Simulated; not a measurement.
## Geometry relaxation of Ta₃GaN₄ (part 1 of 3)

The run: geometry relaxation of Ta₃GaN₄ (8 atoms in the cell). Method and program: DFT PBE, scalar-relativistic, plane waves, PAW, no spin polarisation.

The structure derives from an entry of the Crystallography Open Database. It belongs to a series of runs on one base structure; here: superlattice of 1 and 3 planes along [0 0 1].

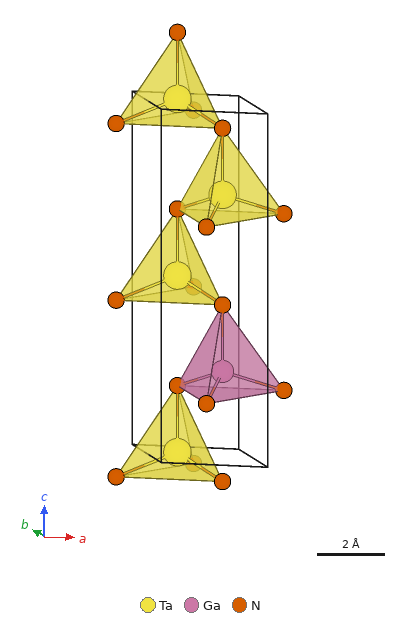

Fig. 1: The starting structure (polyhedral view of the cell of the calculation, seen slightly off an axis; polyhedra are completed across the faces of the cell).

Summary:

```json
{"quantity": "outcome", "value": "converged"}
{"quantity": "space group (tolerance 0.01 Å)", "value": "P3m1 (156)"}
{"quantity": "electrons treated", "value": "72"}
{"quantity": "free energy", "value": "−35120.4055 eV"}
{"quantity": "Fermi energy", "value": "14.909 eV"}
{"quantity": "gap on the k-point mesh", "value": "none (metallic)"}
{"quantity": "pressure", "value": "0.00 GPa"}
{"quantity": "final volume", "value": "102.98 Å³"}
{"quantity": "largest force (length of the vector) at the end", "value": "0.002 eV/Å"}
{"quantity": "final cell", "value": "a = 3.168 Å, b = 3.168 Å, c = 11.850 Å, α = 90.00°, β = 90.00°, γ = 120.00°"}
{"quantity": "hardware", "value": "2 threads of Arm Neoverse V2, 24 GiB of memory available, shared host"}
{"quantity": "wall time", "value": "3.9 min (CPU time 7.8 min)"}
{"quantity": "peak memory", "value": "0.58 GiB"}
```

Notes:

Spin–orbit coupling is left out, which matters for Ta.

Input:
```yaml
crystal:
  lattice:
    - [3.308893227, 0.0, 0.0]
    - [-1.6544466135, 2.865585593, 0.0]
    - [0.0, 0.0, 10.7808056329]
  atoms:
    - { symbol: Ta, position: [0.3333333333, 0.6666666667, 0.4995658446] }
    - { symbol: Ga, position: [0.6666666667, 0.3333333333, 0.2495658446] }
    - { symbol: "N", position: [0.3333333333, 0.6666666667, 0.1879341554] }
    - { symbol: "N", position: [0.6666666667, 0.3333333333, 0.4379341554] }
    - { symbol: Ta, position: [0.3333333333, 0.6666666667, 0.9995658446] }
    - { symbol: Ta, position: [0.6666666667, 0.3333333333, 0.7495658446] }
    - { symbol: "N", position: [0.3333333333, 0.6666666667, 0.6879341554] }
    - { symbol: "N", position: [0.6666666667, 0.3333333333, 0.9379341554] }
basis:
  ecutwfc: 420
kpoints:
  mp_grid: { grid: [12, 12, 4] }
hamiltonian:
  xc: pbe
scf:
  occupations: { method: gaussian, width: 0.1 }
output:
  forces: true
  stress: true
  eigenvalues: true
  populations: true
  write_density: true
  write_potential: true
  elf: true
  volumetric_format: npy
relax:
  adjacent_minimum: "off"
  f_tol: 0.01
  max_steps: 45
  cell: { stress_tol: 0.05 }
```

Launched with:
```bash
dft run input.yaml --threads 2 --pin off --max-ram 5120MiB --backend cpu --events-out ev --progress --plain --runs-dir out
```

What the program printed:
```
Engine: dft, aarch64-unknown-linux-gnu
Pseudopotentials: kind: paw
Pseudopotential: Ta, paw, valence charge 13, recommended cutoff 420 eV (normal), Ta.paw
Pseudopotential: Ga, paw, valence charge 13, recommended cutoff 420 eV (normal), Ga.paw
Pseudopotential: N, paw, valence charge 5, recommended cutoff 420 eV (normal), N.paw
Functional definition: PBE
  parameter kappa = 0.804
  parameter beta = 0.06672455060314922
  exchange = pbe_x(kappa = kappa, mu = beta*pi^2/3)
  correlation = pbe_c(beta = beta)
Crystal: 8 atoms, lattice volume = 102.223 Å³
Basis set: ecut = 420 eV, 2041 PW (Γ), exchange–correlation on 48×48×150 points (8 copies of the dense FFT grid, shifted against one another)
Bands: 44, of which v1, the nominal top of the filled ones, is band 36 counted from 1 (35 counted from 0)
Symmetry: 6 space group operations
Space group: P3m1 (ITA 156), of the structure as read, at distance tolerance 4.7e-5 Å
k-points: 69 of 576 (time reversal used)
Non-local potential: Ta, projectors of the file, l = 0: 3, l = 1: 2, l = 2: 2, l = 3: 1
Non-local potential: Ga, projectors of the file, l = 0: 2, l = 1: 2, l = 2: 3, l = 3: 1
Non-local potential: N, projectors of the file, l = 0: 2, l = 1: 2, l = 2: 1
PAW form: soft (Blöchl's): semilocal exchange-correlation on the pseudo side does not see the compensation charge
PAW one-centre angular grid: Ta, 590 points (default); XC on 64 Gauss nodes
PAW one-centre angular grid: Ga, 590 points (default); XC on 64 Gauss nodes
PAW one-centre angular grid: N, 110 points (default); XC on 64 Gauss nodes
Initial density: superposition of atomic densities (neutral atoms: chi_scale 0, normalization atom), corrected by the library's trained network
Initial wavefunctions: pseudopotential atomic-orbital guess
Functional: x = pbe(κ = 0.804, μ = 0.2195149727645171), c = pbe(β = 0.06672455060314922)
SCF iter   1: F=—  HF=-35119.173470 eV  |F-HF|=—  |Δ(HF+E_count)|=         —  Δρ=1.31e-2  dr2=5.33e-1  ethr=1.77e-3  ⟨swp⟩=6.1  Hψ=12305  notcnv=0
preconditioner: auto → Kerker (q_TF=auto, 2.573 Å⁻¹)  [metal: Δε(μ)=0.007 eV  Ē_g=10.940 eV  σ=0.100 eV  W_gap=0.04  n_scr=38 (ndim 8)  ℏωp=25.4 eV  f_vac=0.000  D(μ)=4.51/eV (n_scr^D=50)]
SCF iter   2: F=—  HF=-35119.138687 eV  |F-HF|=—  |Δ(HF+E_count)|=   3.48e-2  Δρ=5.93e-3  dr2=1.73e-1  ethr=7.41e-4  ⟨swp⟩=1.0  Hψ=3589  notcnv=0
SCF iter   3: F=—  HF=-35119.127951 eV  |F-HF|=—  |Δ(HF+E_count)|=   1.07e-2  Δρ=1.33e-3  dr2=1.44e-2  ethr=2.40e-4  ⟨swp⟩=1.2  Hψ=2967  notcnv=0
SCF iter   4: F=—  HF=-35119.126902 eV  |F-HF|=—  |Δ(HF+E_count)|=   1.05e-3  Δρ=5.06e-4  dr2=1.66e-3  ethr=2.00e-5  ⟨swp⟩=1.3  Hψ=2979  notcnv=0
SCF iter   5: F=—  HF=-35119.126856 eV  |F-HF|=—  |Δ(HF+E_count)|=   4.64e-5  Δρ=4.03e-4  dr2=1.94e-4  ethr=2.31e-6  ⟨swp⟩=2.0  Hψ=4575  notcnv=0
SCF iter   6: F=—  HF=-35119.126715 eV  |F-HF|=—  |Δ(HF+E_count)|=   1.41e-4  Δρ=1.53e-4  dr2=5.94e-5  ethr=2.69e-7  ⟨swp⟩=2.0  Hψ=4261  notcnv=0
SCF iter   7: F=—  HF=-35119.126754 eV  |F-HF|=—  |Δ(HF+E_count)|=   3.86e-5  Δρ=6.11e-5  dr2=1.09e-5  ethr=8.25e-8  ⟨swp⟩=2.0  Hψ=4162  notcnv=0  defer=50
SCF iter   8: F=—  HF=-35119.126753 eV  |F-HF|=—  |Δ(HF+E_count)|=   7.44e-7  Δρ=1.57e-5  dr2=6.50e-7  ethr=1.52e-8  ⟨swp⟩=2.1  Hψ=3604  notcnv=0  defer=50
SCF iter   9: F=-35119.126753 eV  HF=-35119.126753 eV  |F-HF|=4.25e-9  |Δ(HF+E_count)|=   2.13e-8  Δρ=5.44e-6  dr2=3.23e-8  ethr=1.39e-10  ⟨swp⟩=15.7  Hψ=21129  notcnv=0
SCF 1 converged in 9 iterations: F = -35119.126753 eV  dr2 = 3.23e-8
  greatest PAW one-centre occupation: 1.000 electrons in one spin orbital (limit 2), on the Ta atom at site 5 (counted from 0), in its partial waves of l = 0
relax step   1: F+E_penalty+E_count = -35119.12675297 eV  Δ(F+E_penalty+E_count) = +0.000e0 eV  max|allowed force component| = 3.443e0 eV/Å  Δτ_max = 0.0000 Å  P = +10.044 GPa  Ω = 102.223 Å³  (9 SCF iters, dr2 threshold 1.00e-7 eV, accepted)
Crystal: 8 atoms, lattice volume = 106.438 Å³
Basis set: ecut = 420 eV, 2113 PW (Γ), exchange–correlation on 48×48×150 points (8 copies of the dense FFT grid, shifted against one another)
Initial density: handed on by an earlier stage of this run
Initial wavefunctions: those handed on with the density
iter 1 solved again at ethr=7.19e-4 eV; its pass at ethr=3.10e-3 eV (dr2=5.17e-1 eV) is discarded
SCF iter   1: F=—  HF=-35120.033204 eV  |F-HF|=—  |Δ(HF+E_count)|=         —  Δρ=1.56e-2  dr2=5.29e-1  ethr=7.19e-4  ⟨swp⟩=1.0  Hψ=18728  notcnv=0
preconditioner: auto → Kerker (q_TF=auto, 2.556 Å⁻¹)  [metal: Δε(μ)=0.026 eV  Ē_g=10.742 eV  σ=0.100 eV  W_gap=0.15  n_scr=38 (ndim 8)  ℏωp=24.9 eV  f_vac=0.002  D(μ)=3.54/eV (n_scr^D=26)]
SCF iter   2: F=—  HF=-35119.997807 eV  |F-HF|=—  |Δ(HF+E_count)|=   3.54e-2  Δρ=8.31e-3  dr2=1.73e-1  ethr=7.19e-4  ⟨swp⟩=1.0  Hψ=3038  notcnv=0
SCF iter   3: F=—  HF=-35119.983233 eV  |F-HF|=—  |Δ(HF+E_count)|=   1.46e-2  Δρ=1.45e-3  dr2=4.56e-3  ethr=2.40e-4  ⟨swp⟩=1.7  Hψ=3134  notcnv=0
SCF iter   4: F=—  HF=-35119.983011 eV  |F-HF|=—  |Δ(HF+E_count)|=   2.23e-4  Δρ=5.93e-4  dr2=8.87e-4  ethr=6.33e-6  ⟨swp⟩=2.0  Hψ=3882  notcnv=0
SCF iter   5: F=—  HF=-35119.982989 eV  |F-HF|=—  |Δ(HF+E_count)|=   2.19e-5  Δρ=1.64e-4  dr2=1.22e-4  ethr=1.23e-6  ⟨swp⟩=2.2  Hψ=3998  notcnv=0
SCF iter   6: F=—  HF=-35119.982892 eV  |F-HF|=—  |Δ(HF+E_count)|=   9.64e-5  Δρ=1.39e-4  dr2=3.78e-5  ethr=1.69e-7  ⟨swp⟩=2.1  Hψ=4104  notcnv=0
SCF iter   7: F=—  HF=-35119.982876 eV  |F-HF|=—  |Δ(HF+E_count)|=   1.69e-5  Δρ=4.92e-5  dr2=7.45e-6  ethr=5.25e-8  ⟨swp⟩=2.0  Hψ=4593  notcnv=0
SCF iter   8: F=—  HF=-35119.982875 eV  |F-HF|=—  |Δ(HF+E_count)|=   1.06e-6  Δρ=2.03e-5  dr2=1.22e-6  ethr=1.03e-8  ⟨swp⟩=2.0  Hψ=4588  notcnv=0
SCF iter   9: F=-35119.982874 eV  HF=-35119.982874 eV  |F-HF|=4.54e-8  |Δ(HF+E_count)|=   8.72e-8  Δρ=5.55e-6  dr2=9.15e-8  ethr=1.11e-9  ⟨swp⟩=11.6  Hψ=23127  notcnv=0
SCF 2 converged in 9 iterations: F = -35119.982874 eV  dr2 = 9.15e-8
[... from here on the iterations of each SCF are left out, up to the last one ...]
relax step   2: F+E_penalty+E_count = -35119.98287438 eV  Δ(F+E_penalty+E_count) = -8.561e-1 eV  max|allowed force component| = 1.198e0 eV/Å  Δτ_max = 0.1441 Å  P = -2.553 GPa  Ω = 106.438 Å³  energy of the carried Pulay correction = -1.042e-2 eV  (9 SCF iters, dr2 threshold 8.00e-7 eV, accepted)
Crystal: 8 atoms, lattice volume = 104.937 Å³
Basis set: ecut = 420 eV, 2079 PW (Γ), exchange–correlation on 48×48×150 points (8 copies of the dense FFT grid, shifted against one another)
preconditioner: auto → Kerker (q_TF=auto, 2.562 Å⁻¹)  [metal: Δε(μ)=0.022 eV  Ē_g=10.640 eV  σ=0.100 eV  W_gap=0.12  n_scr=38 (ndim 8)  ℏωp=25.1 eV  f_vac=0.000  D(μ)=3.75/eV (n_scr^D=38)]
the search or the solves at the SCF's close seem to have found levels that the self-consistency loop had missed (the run counts 8). By its estimate they hold under 1e-12 electrons; where the run keeps them, the occupations were computed again with them
SCF 3 converged in 8 iterations: F = -35120.259016 eV  dr2 = 1.55e-7
relax step   3: F+E_penalty+E_count = -35120.25901569 eV  Δ(F+E_penalty+E_count) = -2.761e-1 eV  max|allowed force component| = 1.578e0 eV/Å  Δτ_max = 0.1171 Å  P = -3.551 GPa  Ω = 104.937 Å³  energy of the carried Pulay correction = -6.756e-3 eV  (8 SCF iters, dr2 threshold 8.00e-7 eV, accepted)
Crystal: 8 atoms, lattice volume = 103.690 Å³
Basis set: ecut = 420 eV, 2067 PW (Γ), exchange–correlation on 48×48×150 points (8 copies of the dense FFT grid, shifted against one another)
preconditioner: auto → Kerker (q_TF=auto, 2.567 Å⁻¹)  [metal: Δε(μ)=0.015 eV  Ē_g=10.774 eV  σ=0.100 eV  W_gap=0.09  n_scr=38 (ndim 8)  ℏωp=25.3 eV  f_vac=0.000  D(μ)=3.70/eV (n_scr^D=38)]
SCF 4 converged in 9 iterations: F = -35120.354225 eV  dr2 = 1.86e-7
relax step   4: F+E_penalty+E_count = -35120.35422476 eV  Δ(F+E_penalty+E_count) = -9.521e-2 eV  max|allowed force component| = 3.341e-1 eV/Å  Δτ_max = 0.0502 Å  P = -1.153 GPa  Ω = 103.690 Å³  energy of the carried Pulay correction = -3.673e-3 eV  (9 SCF iters, dr2 threshold 8.00e-7 eV, accepted)
Crystal: 8 atoms, lattice volume = 102.965 Å³
Basis set: ecut = 420 eV, 2031 PW (Γ), exchange–correlation on 48×48×150 points (8 copies of the dense FFT grid, shifted against one another)
preconditioner: auto → Kerker (q_TF=auto, 2.570 Å⁻¹)  [metal: Δε(μ)=0.001 eV  Ē_g=10.802 eV  σ=0.100 eV  W_gap=0.00  n_scr=38 (ndim 8)  ℏωp=25.4 eV  f_vac=0.000  D(μ)=3.94/eV (n_scr^D=38)]
the search or the solves at the SCF's close seem to have found levels that the self-consistency loop had missed (the run counts 2). By its estimate they hold under 1e-12 electrons; where the run keeps them, the occupations were computed again with them
SCF 5 converged in 8 iterations: F = -35120.370298 eV  dr2 = 3.97e-7
relax step   5: F+E_penalty+E_count = -35120.37029843 eV  Δ(F+E_penalty+E_count) = -1.607e-2 eV  max|allowed force component| = 1.802e-1 eV/Å  Δτ_max = 0.0183 Å  P = +0.363 GPa  Ω = 102.965 Å³  energy of the carried Pulay correction = -1.865e-3 eV  (8 SCF iters, dr2 threshold 8.00e-7 eV, accepted)
Crystal: 8 atoms, lattice volume = 102.927 Å³
preconditioner: auto → Kerker (q_TF=auto, 2.571 Å⁻¹)  [metal: Δε(μ)=0.004 eV  Ē_g=10.804 eV  σ=0.100 eV  W_gap=0.02  n_scr=38 (ndim 8)  ℏωp=25.4 eV  f_vac=0.000  D(μ)=4.07/eV (n_scr^D=40)]
the search or the solves at the SCF's close seem to have found levels that the self-consistency loop had missed (the run counts 1). By its estimate they hold under 1e-12 electrons; where the run keeps them, the occupations were computed again with them
SCF 6 converged in 8 iterations: F = -35120.374255 eV  dr2 = 5.17e-7
relax step   6: F+E_penalty+E_count = -35120.37425480 eV  Δ(F+E_penalty+E_count) = -3.956e-3 eV  max|allowed force component| = 1.446e-1 eV/Å  Δτ_max = 0.0125 Å  P = +0.165 GPa  Ω = 102.927 Å³  energy of the carried Pulay correction = -1.769e-3 eV  (8 SCF iters, dr2 threshold 8.00e-7 eV, accepted)
Crystal: 8 atoms, lattice volume = 102.842 Å³
preconditioner: auto → Kerker (q_TF=auto, 2.571 Å⁻¹)  [metal: Δε(μ)=0.002 eV  Ē_g=10.807 eV  σ=0.100 eV  W_gap=0.01  n_scr=38 (ndim 8)  ℏωp=25.4 eV  f_vac=0.000  D(μ)=3.97/eV (n_scr^D=38)]
the search or the solves at the SCF's close seem to have found levels that the self-consistency loop had missed (the run counts 1). By its estimate they hold under 1e-12 electrons; where the run keeps them, the occupations were computed again with them
SCF 7 converged in 9 iterations: F = -35120.376621 eV  dr2 = 8.08e-8
relax step   7: F+E_penalty+E_count = -35120.37662146 eV  Δ(F+E_penalty+E_count) = -2.367e-3 eV  max|allowed force component| = 3.816e-2 eV/Å  Δτ_max = 0.0192 Å  P = +0.140 GPa  Ω = 102.842 Å³  energy of the carried Pulay correction = -1.557e-3 eV  (9 SCF iters, dr2 threshold 8.00e-7 eV, accepted)
Crystal: 8 atoms, lattice volume = 103.043 Å³
preconditioner: auto → Kerker (q_TF=auto, 2.570 Å⁻¹)  [metal: Δε(μ)=0.019 eV  Ē_g=10.778 eV  σ=0.100 eV  W_gap=0.11  n_scr=38 (ndim 8)  ℏωp=25.3 eV  f_vac=0.000  D(μ)=4.05/eV (n_scr^D=40)]
the search or the solves at the SCF's close seem to have found levels that the self-consistency loop had missed (the run counts 1). By its estimate they hold under 1e-12 electrons; where the run keeps them, the occupations were computed again with them
SCF 8 converged in 8 iterations: F = -35120.375800 eV  dr2 = 1.18e-8
relax step   8: F+E_penalty+E_count = -35120.37580050 eV  Δ(F+E_penalty+E_count) = +8.210e-4 eV  max|allowed force component| = 4.155e-2 eV/Å  Δτ_max = 0.0073 Å  P = -0.280 GPa  Ω = 103.043 Å³  energy of the carried Pulay correction = -2.061e-3 eV  (8 SCF iters, dr2 threshold 9.10e-8 eV, rejected (line search))
Crystal: 8 atoms, lattice volume = 102.934 Å³
preconditioner: auto → Kerker (q_TF=auto, 2.571 Å⁻¹)  [metal: Δε(μ)=0.017 eV  Ē_g=10.781 eV  σ=0.100 eV  W_gap=0.10  n_scr=38 (ndim 8)  ℏωp=25.4 eV  f_vac=0.000  D(μ)=4.04/eV (n_scr^D=40)]
SCF 9 converged in 11 iterations: F = -35120.376627 eV  dr2 = 3.08e-11
```
